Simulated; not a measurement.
# Al₅W: crystal structure

Al₅W in the hexagonal space group P6₃22; a = 4.876 Å and c = 8.826 Å. This is the relaxed structure, by PBEsol.

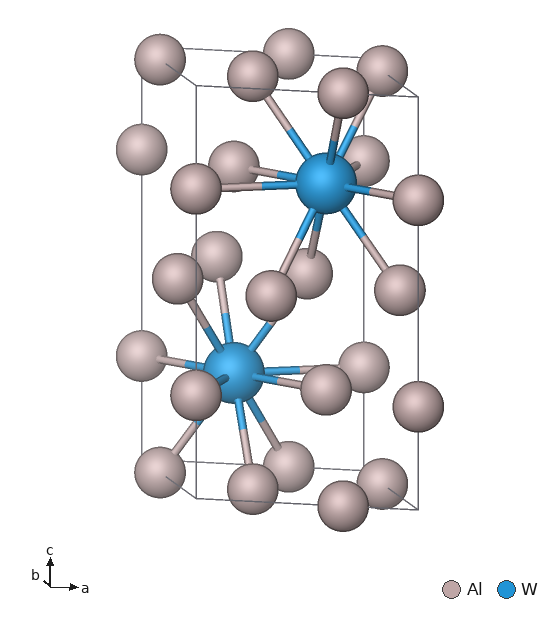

Thin lines mark the conventional cell.

Of the 10 Al atoms in the cell, 4 have three W neighbours, 2.82 Å away, in a flat triangle. The other 6 have two W neighbours, 2.73 Å away. Around each W lie twelve Al, at the corners of a cuboctahedron, 2.73–2.82 Å away.

The conventional cell holds 2 formula units in 181.8 Å³, which makes a density of 5.82 g/cm³. The structure is taken as given: this run doesn't tell whether it is the form that the compound takes at room conditions.

The run (cell relaxation, PBEsol, Al5W, 12 atoms, k-mesh 9×9×5, cutoff 420 eV) took 65 s on 1 thread of Arm Neoverse V2, shared host.
